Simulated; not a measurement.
# Single-point calculation of C$_{2}$H$_{7}$BiO (charge +1)

- system: C$_{2}$H$_{7}$BiO (BiH2(OEt)), charge +1, multiplicity 2
- method: UKS PBE-D4/def2-TZVP

The geometry comes from this level: PBE0-D4/def2-SVP.

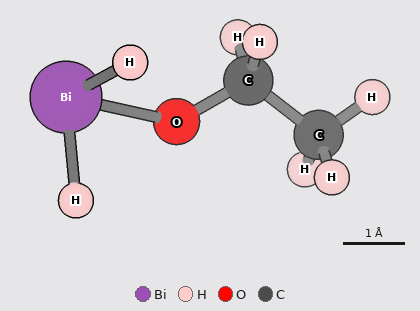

The structure as given in the input (ball-and-stick view, seen at a tilt). Sticks mark near contacts. Bond lengths as drawn: Bi–H 1.79 Å, Bi–O 2.25 Å, C–C 1.52 Å, C–H 1.10 to 1.13 Å and C–O 1.37 Å.

**The input**
```yaml
crystal:
  periodic: [false, false, false]
  atoms:
    - {symbol: Bi, position_ang: [1.849519, 2.142034, 0.465998]}
    - {symbol: H, position_ang: [2.068312, 2.186318, -1.310796]}
    - {symbol: H, position_ang: [0.225955, 2.896376, 0.344834]}
    - {symbol: O, position_ang: [0.920585, 0.123839, 0.114927]}
    - {symbol: C, position_ang: [-0.287685, -0.373140, 0.518317]}
    - {symbol: C, position_ang: [-0.825086, -1.432920, -0.427321]}
    - {symbol: H, position_ang: [-0.033638, -0.893020, 1.487633]}
    - {symbol: H, position_ang: [-1.011711, 0.420595, 0.781952]}
    - {symbol: H, position_ang: [-1.720841, -1.885181, 0.021050]}
    - {symbol: H, position_ang: [-1.104954, -0.966173, -1.383309]}
    - {symbol: H, position_ang: [-0.080455, -2.218730, -0.613274]}
basis:
  gaussian: {orbitals: def2-TZVP, initial_orbitals: start.molden}
total_charge: 1
magnetization: {spin_polarized: true, initial_magnetization: 1}
hamiltonian: {xc: pbe, dispersion: d4}
scf: {omitted_lower_state_checks: [starts]}
output: {orbitals: {seedname: orbitals}}
```

Machine: 4 threads of Arm Neoverse V2, 23 GiB of memory available, shared host.

Launch command:
```bash
dft run in.yaml --threads 4 --pin off --events-out ev --progress --plain --max-ram 3916MiB
```

**The program's output**
```
Functional definition: PBE
  name "PBE"
  cite "Perdew, Burke & Ernzerhof, Phys. Rev. Lett. 77, 3865 (1996) doi:10.1103/PhysRevLett.77.3865"
  parent pbe
  parameter kappa = 0.804
  parameter beta = 0.06672455060314922
  exchange = pbe_x(kappa = kappa, mu = beta*pi^2/3)
  correlation = pbe_c(beta = beta)
these checks for a lower state are left out or cut short: starts
1179 factors; their error is unknown
mean field evaluation 1: about -10063.6919 eV, gradient 6.5e0 eV
mean field evaluation 2: about -10063.8660 eV, gradient 3.3e-1 eV
mean field evaluation 4: about -10063.8365 eV, gradient 3.2e-1 eV
mean field evaluation 8: about -10063.8368 eV, gradient 2.5e-5 eV
mean field -10063.83677581 eV, -369.8391799976 hartree, gradient 2.5e-5 eV, S^2 0.753126; 0 other end points of the search recorded, 0 dependent functions left out
reference -10063.83682288 eV, -369.8391817273 hartree; 25, 24 occupied and 160, 161 virtual orbitals, 1179 factors
Total energy: -10064.01756180 eV, -369.8458237600 hartree
Checks for a lower state left out: starts
```

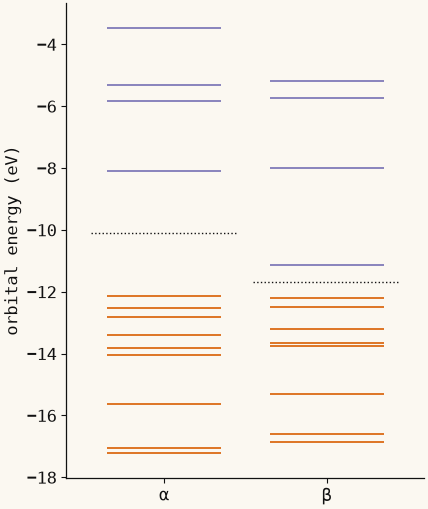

Orbital energies near the frontier for α and β spins; the dotted line parts filled from empty levels, and levels within 0.02 eV of each other stand side by side. α: highest filled −12.12 eV, lowest empty −8.10 eV, 4.02 eV apart; β: highest filled −12.21 eV, lowest empty −11.15 eV, 1.06 eV apart.

**Summary**

| quantity | value |
| --- | --- |
| outcome | converged |
| total energy | −10064.0176 eV |
| mean-field energy | −10063.8368 eV |
| dispersion energy | −0.1807 eV |
| ⟨S²⟩ | 0.753 |
| SCF solution under orbital rotations | stable |
| HOMO (either spin) | −12.12 eV |
| LUMO (either spin) | −11.15 eV |
| wall time | 2.9 s (CPU time 11 s) |
| peak memory | 0.25 GiB |
